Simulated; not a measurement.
# Density of states of ZnCu₂SiTe₄

ZnCu₂SiTe₄ in the tetragonal space group I4̄2m, a = 5.977 Å and c = 11.893 Å. An r²SCAN calculation by the program (a plane-wave cutoff of 500 eV and 6 × 6 × 6 k-points); the density of states was taken on 8 × 8 × 8 k-points. Zero is the top of the valence band. Much of the empty weight without a curve is what the projection leaves unassigned; the run counts them as Cu 4p and Zn 4p, though other empty shells have a part in them.

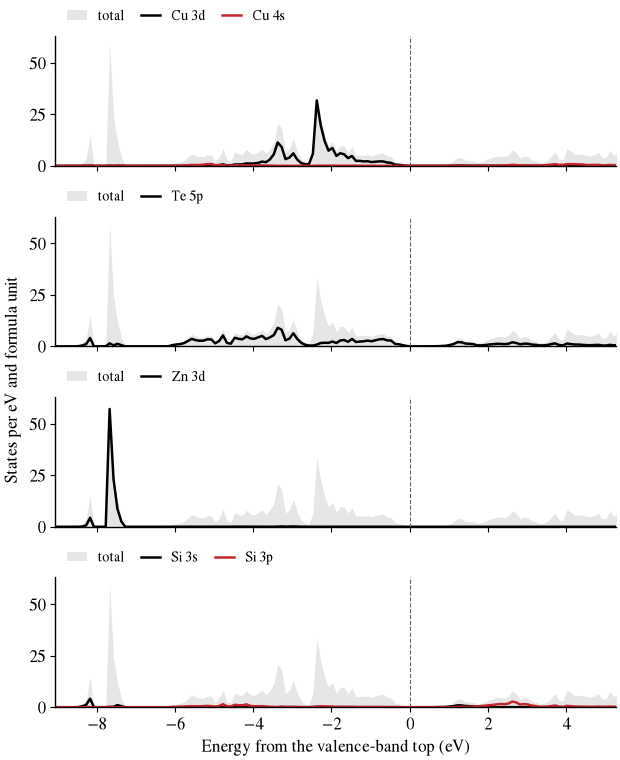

**Which shell gives the states near −8.3 eV, and how many electrons per formula unit do they hold?** A mix of Si 3s (29 %), Te 5p (28 %) and Zn 3d (26 %); 2 electrons.

**What are the highest filled states made of?** A mix of Te 5p (57 %) and Cu 3d (35 %), counted over the uppermost 1 eV.

**Where in the plot is the highest peak of filled states, and what makes it?** Near −7.7 eV; almost purely Zn 3d (92 %).

With r²SCAN, a closed shell like Zn 3d comes out too close to the valence-band top. r²SCAN as a rule gives too small a gap. Spin–orbit coupling is left out; with Te it would split and shift some states. The structure is taken as given: this run doesn't tell whether it is the form that the compound takes at room conditions.

The run (SCF, states at listed k-points, bands and DOS, r2SCAN, ZnCu2SiTe4, 8 atoms, k-mesh 6×6×6, cutoff 500 eV, dense mesh 8×8×8) took 70 s on 4 threads of Intel Xeon Platinum 8488C (Sapphire Rapids), shared host.
